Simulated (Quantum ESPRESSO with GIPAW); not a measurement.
# Why O(1) and O(2) differ in the NMR of SiO₂

SiO₂ (space group P4̄m2, No. 115). Shieldings were computed by the GIPAW method with PBEsol in Quantum ESPRESSO, after the atoms had been relaxed in the given cell. The method adds up four parts: the currents of the core electrons, of the valence electrons as smooth waves, and two corrections for what these waves miss close to the nucleus, one diamagnetic and one paramagnetic.

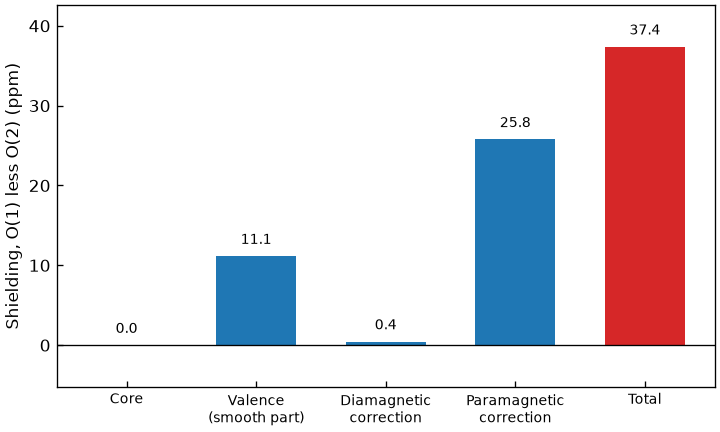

| site | neighbours | core | valence | diamagnetic corr. | paramagnetic corr. | shielding (ppm) |
| --- | --- | --- | --- | --- | --- | --- |
| O(2) | the bridge Si–O–Si (angle 139°) | 270.5 | 58.3 | 18.4 | −149.4 | 197.8 |
| O(3) | the bridge Si–O–Si (angle 143°) | 270.5 | 61.2 | 18.5 | −142.6 | 207.5 |
| O(1) | the bridge Si–O–Si (angle 179°) | 270.5 | 69.4 | 18.8 | −123.6 | 235.2 |

O(1) is shielded by 37.4 ppm more than O(2). Most of this, 25.8 ppm, comes from the paramagnetic correction. The core part is that of the free atom and so the same on both. Paramagnetic currents need empty states that the field can mix in, so they answer to bonding far more than diamagnetic ones do. This is not the usual form of SiO₂, which has the space group P3₁21.

Measured cost of this study's runs, whether or not they are used above (PBEsol, SiO2, 15 atoms, k-mesh 2×2×2, cutoff 55 Ry), all on 4 MPI ranks of Arm Neoverse V1, shared host:

| program | run | wall time |
| --- | --- | --- |
| Quantum ESPRESSO's pw.x | SCF | 67 s |
| Quantum ESPRESSO's gipaw.x | NMR shieldings | 2 min |

Each time is that of one step. Some steps read the files of earlier runs, which need not all be listed here.

[This study's Quantum ESPRESSO runs used a patched development version (8.0dev).]
